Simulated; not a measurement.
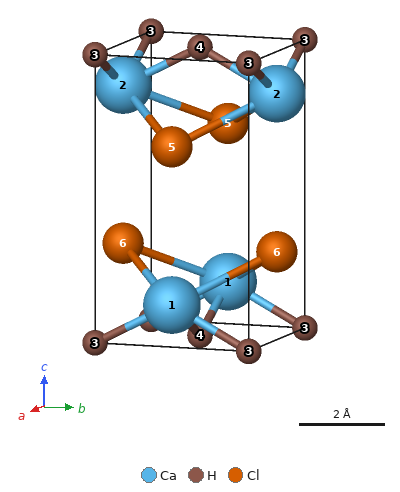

**Figure 1.** The structure as given in the input (ball-and-stick view of the cell of the calculation, seen slightly off an axis; atoms are numbered from 1 in the order of the input).

**CaHCl (charge +0.5): single-point calculation**

The run: single-point calculation of CaHCl (P4/nmm, 6 atoms in the cell, total charge +0.5). Method and program: DFT PBE, scalar-relativistic, plane waves, PAW, no spin polarisation.

The structure derives from an entry of the Crystallography Open Database. Figures and captions count atoms from 1; the log counts them from 0 in places.

## Input file
```yaml
crystal:
  lattice:
    - [3.851, 0.0, 0.0]
    - [0.0, 3.851, 0.0]
    - [0.0, 0.0, 6.861]
  atoms:
    - { symbol: Ca, position: [0.0, 0.5, 0.146] }
    - { symbol: Ca, position: [0.5, 0.0, 0.854] }
    - { symbol: H, position: [0.0, 0.0, 0.0] }
    - { symbol: H, position: [0.5, 0.5, 0.0] }
    - { symbol: Cl, position: [0.0, 0.5, 0.695] }
    - { symbol: Cl, position: [0.5, 0.0, 0.305] }
total_charge: 0.5
basis:
  ecutwfc: 420
  fft_grid_basis: typed
kpoints:
  mp_grid: { grid: [8, 8, 4] }
hamiltonian:
  xc: pbe
  pseudopotentials: { kind: paw }
scf:
  occupations: { method: gaussian, width: 0.05 }
output:
  forces: true
  stress: true
  eigenvalues: true
  bader: true
  write_density: true
  volumetric_format: npy
```

Launched with:
```bash
dft run input.yaml --threads 2 --pin off --max-ram 4096MiB --backend cpu --events-out ev --progress --plain --runs-dir out
```

## What the program printed
```
Engine: dft, aarch64-unknown-linux-gnu
Pseudopotentials: kind: paw
Pseudopotential: Ca, paw, valence charge 10, recommended cutoff 420 eV (normal), Ca.paw
Pseudopotential: H, paw, valence charge 1, recommended cutoff 420 eV (normal), H.paw
Pseudopotential: Cl, paw, valence charge 7, recommended cutoff 420 eV (normal), Cl.paw
Functional definition: PBE
  parameter kappa = 0.804
  parameter beta = 0.06672455060314922
  exchange = pbe_x(kappa = kappa, mu = beta*pi^2/3)
  correlation = pbe_c(beta = beta)
Crystal: 6 atoms, lattice volume = 101.750 Å³
Basis set: ecut = 420 eV, 1999 PW (Γ), exchange–correlation on 54×54×96 points (8 copies of the dense FFT grid, shifted against one another)
Bands: 24, of which v1, the nominal top of the filled ones, is band 18 counted from 1 (17 counted from 0)
Symmetry: 16 space group operations
Space group: P4/nmm (ITA 129), of the structure as read, at distance tolerance 4.7e-5 Å
k-points: 45 of 256
Non-local potential: Ca, projectors of the file, l = 0: 3, l = 1: 2, l = 2: 2
Non-local potential: H, projectors of the file, l = 0: 2, l = 1: 1
Non-local potential: Cl, projectors of the file, l = 0: 2, l = 1: 2, l = 2: 2
PAW form: soft (Blöchl's): semilocal exchange-correlation on the pseudo side does not see the compensation charge
PAW one-centre angular grid: Ca, 110 points (default); XC on 64 Gauss nodes
PAW one-centre angular grid: H, 110 points (default); XC on 64 Gauss nodes
PAW one-centre angular grid: Cl, 110 points (default); XC on 64 Gauss nodes
Initial density: superposition of atomic densities (neutral atoms scaled as one to the charged cell's electrons: chi_scale 0, normalization atom), corrected by the library's trained network
Initial wavefunctions: pseudopotential atomic-orbital guess
Functional: x = pbe(κ = 0.804, μ = 0.2195149727645171), c = pbe(β = 0.06672455060314922)
SCF iter   1: F=—  HF=-5835.467560 eV  |F-HF|=—  |Δ(HF+E_count)|=         —  Δρ=1.76e-2  dr2=4.42e-1  ethr=1.77e-3  ⟨swp⟩=8.3  Hψ=6198  notcnv=0
preconditioner: auto → LDOS  [metal: Δε(μ)=0.031 eV  Ē_g=15.746 eV  σ=0.050 eV  W_gap=0.34  n_scr=16 (ndim 8)  ℏωp=20.7 eV  f_vac=0.012  D(μ)=4.87/eV (n_scr^D=38)  β→1.0]
SCF iter   2: F=—  HF=-5835.276901 eV  |F-HF|=—  |Δ(HF+E_count)|=   1.91e-1  Δρ=1.08e-2  dr2=8.32e-2  ethr=1.25e-3  ⟨swp⟩=3.0  Hψ=2650  notcnv=0  defer=69
SCF iter   3: F=—  HF=-5835.264202 eV  |F-HF|=—  |Δ(HF+E_count)|=   1.27e-2  Δρ=2.75e-3  dr2=1.41e-2  ethr=2.34e-4  ⟨swp⟩=3.0  Hψ=2202  notcnv=0  defer=69
SCF iter   4: F=—  HF=-5835.264450 eV  |F-HF|=—  |Δ(HF+E_count)|=   2.48e-4  Δρ=1.54e-3  dr2=3.58e-3  ethr=3.98e-5  ⟨swp⟩=2.1  Hψ=1582  notcnv=0  defer=69
SCF iter   5: F=—  HF=-5835.263966 eV  |F-HF|=—  |Δ(HF+E_count)|=   4.84e-4  Δρ=6.32e-4  dr2=8.03e-4  ethr=1.01e-5  ⟨swp⟩=2.9  Hψ=1728  notcnv=0  defer=69
SCF iter   6: F=—  HF=-5835.263877 eV  |F-HF|=—  |Δ(HF+E_count)|=   8.93e-5  Δρ=3.25e-4  dr2=2.09e-4  ethr=2.26e-6  ⟨swp⟩=2.6  Hψ=1648  notcnv=0  defer=69
SCF iter   7: F=—  HF=-5835.263853 eV  |F-HF|=—  |Δ(HF+E_count)|=   2.32e-5  Δρ=2.62e-4  dr2=9.27e-5  ethr=5.88e-7  ⟨swp⟩=1.0  Hψ=1011  notcnv=0  defer=69
SCF iter   8: F=—  HF=-5835.263866 eV  |F-HF|=—  |Δ(HF+E_count)|=   1.23e-5  Δρ=1.60e-4  dr2=4.45e-5  ethr=2.61e-7  ⟨swp⟩=2.3  Hψ=1619  notcnv=0  defer=69
SCF iter   9: F=—  HF=-5835.263856 eV  |F-HF|=—  |Δ(HF+E_count)|=   1.00e-5  Δρ=7.00e-5  dr2=5.04e-6  ethr=1.25e-7  ⟨swp⟩=2.0  Hψ=1360  notcnv=0  defer=69
SCF iter  10: F=—  HF=-5835.263855 eV  |F-HF|=—  |Δ(HF+E_count)|=   9.45e-7  Δρ=1.18e-5  dr2=2.21e-7  ethr=1.42e-8  ⟨swp⟩=2.0  Hψ=1379  notcnv=0  defer=69
SCF iter  11: F=-5835.263855 eV  HF=-5835.263855 eV  |F-HF|=2.68e-9  |Δ(HF+E_count)|=   6.74e-8  Δρ=3.42e-6  dr2=9.14e-9  ethr=2.82e-10  ⟨swp⟩=10.9  Hψ=5171  notcnv=0
SCF 1 converged in 11 iterations: F = -5835.263855 eV  dr2 = 9.14e-9
  greatest PAW one-centre occupation: 0.995 electrons in one spin orbital (limit 2), on the Ca atom at site 1 (counted from 0), in its partial waves of l = 0
```

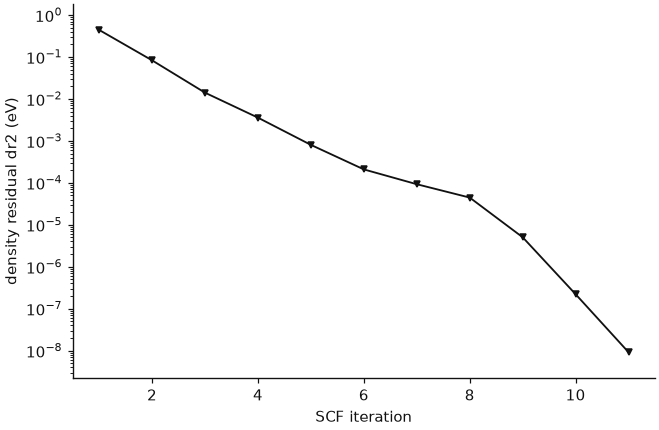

**Figure 2.** Convergence of the self-consistent field: density residual dr2 against the SCF iteration. The residual falls at every step.

```
SCF converged after 11 iterations
Free energy (F): -5835.263855 eV
Harris-Foulkes:  -5835.263855 eV  (|F-HF|=2.68e-9)
Internal energy: -5835.257003 eV  (E = F + TS)
E sigma→0 (E₀):  -5835.260429 eV
Entropy (-TS):   -0.006852 eV (-1.142 meV/atom)
Fermi energy:    4.343958 eV
--- Per-component energies (eV) ---
  E_band       = -314.090992
  E_kinetic    = 904.774797
  E_local      = -2053.435853  (includes V_loc(G=0)·N_el)
  E_nonlocal   = 186.108043
  E_hartree    = 690.285216
  E_xc         = -505.722985
  E_vxc        = -608.475116  (∫ρ·V_xc dr)
  E_paw        = -3035.875895  (= ΣΔE_a)
  E_vpaw       = -123.633555  (= ΣTr[D̂ρ^β])
  E_aug_tail   = -0.002365  (compensation charges beyond the density's cutoff)
  E_ewald      = -2021.387961
  E_smearing   = -0.006852  (= −TS)
  E_closure    = -0.000000  (closes the sum)
  E_deformation_potential = 6.725428  (in the stress; not in F)
  Σ components = -5835.263855   (vs F -5835.263855, Δ=0.00e0)
--- Forces (eV/Å), atoms counted from 1 ---
  atom   1  Ca     0.00000000     0.00000000     1.44648606
  atom   2  Ca    -0.00000000     0.00000000    -1.44648606
  atom   3  H     -0.00000000     0.00000000     0.00000000
  atom   4  H      0.00000000     0.00000000    -0.00000000
  atom   5  Cl     0.00000000     0.00000000     0.00706802
  atom   6  Cl    -0.00000000     0.00000000    -0.00706802
  max |Σ_I F_I| component: 0.00e0 eV/Å
--- Stress (GPa, compression-positive) ---
        6.274918       0.000000       0.000000
        0.000000       6.274918       0.000000
        0.000000       0.000000       5.946746
  P = ⅓ Tr σ = 6.1655 GPa (61.655 kbar)
--- Band table (eV; the first three rows and the last of 45) ---
  k-point 0: bands = ["-33.9630", "-33.8973", "-15.1471", "-15.0122", "-15.0122", "-14.9603", "-14.8513", "-14.8513", "-9.4970", "-9.1969", "0.3915", "2.6053", "2.8005", "2.8005", "3.0596", "3.0596", "3.2848", "3.7857", "9.4015", "9.8005", "9.8005", "10.0274", "10.5416", "10.7629"]
  k-point 1: bands = ["-33.9629", "-33.8973", "-15.1455", "-15.0121", "-15.0121", "-14.9633", "-14.8514", "-14.8514", "-9.4587", "-9.2309", "0.4884", "2.0998", "2.7752", "2.7752", "3.0847", "3.0847", "3.2878", "4.2794", "9.3190", "9.8281", "9.8281", "9.9624", "10.5515", "10.6199"]
  k-point 2: bands = ["-33.9629", "-33.8974", "-15.1439", "-15.0119", "-15.0119", "-14.9664", "-14.8515", "-14.8515", "-9.4010", "-9.2844", "0.6277", "1.6972", "2.7535", "2.7535", "3.1063", "3.1063", "3.2908", "4.6345", "9.2435", "9.7412", "9.8565", "9.8565", "10.5616", "11.0624"]
  k-point 44: bands = ["-33.9152", "-33.9152", "-15.1901", "-15.1901", "-15.0136", "-15.0136", "-14.9066", "-14.9066", "-9.1248", "-9.1248", "1.6801", "1.6801", "1.8917", "1.8917", "2.3280", "2.3280", "3.6679", "3.6679", "10.2237", "10.2237", "11.5119", "11.5119", "12.0710", "12.0710"]
--- Bader charges: 6 sites ---
  site symbol  charge [e]  shift [e]
     0     Ca      1.5014     0.0000
     1     Ca      1.5014     0.0000
     2      H     -0.5875     0.0000
     3      H     -0.5875     0.0000
     4     Cl     -0.6639     0.0000
     5     Cl     -0.6639     0.0000
  estimated error of the sums over rays = 2.1e-4 e
```

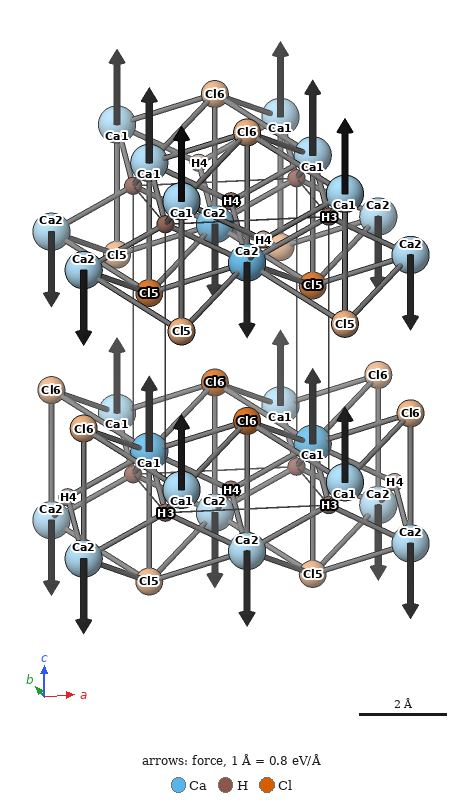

**Figure 3.** Forces on the atoms as black arrows (ball-and-stick view of the cell of the calculation, seen slightly off an axis; neighbours outside the cell are drawn fainter; atoms are numbered from 1 in the order of the input); the smallest are left out. The largest act on Ca1, Ca2 (1.45 eV/Å). The geometry is not a stationary point of this energy.

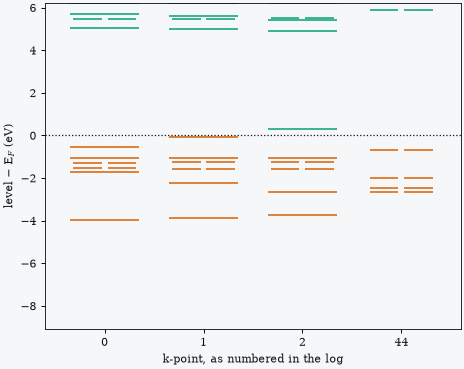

**Figure 4.** Kohn–Sham levels near the Fermi level (dotted) at the few k-points that the log prints; levels within 0.02 eV of each other stand side by side. The system is metallic on the full mesh.

## Key numbers

- outcome: converged
- space group (tolerance 0.01 Å): P4/nmm (129)
- electrons treated: 35.500
- free energy: −5835.2639 eV
- Fermi energy: 4.344 eV
- gap on the k-point mesh: none (metallic)
- pressure: 6.17 GPa
- largest force (length of the vector): 1.446 eV/Å
- hardware: 2 threads of Arm Neoverse V2, 112 GiB of memory available, shared host
- wall time: 15 s (CPU time 30 s)
- peak memory: 0.39 GiB
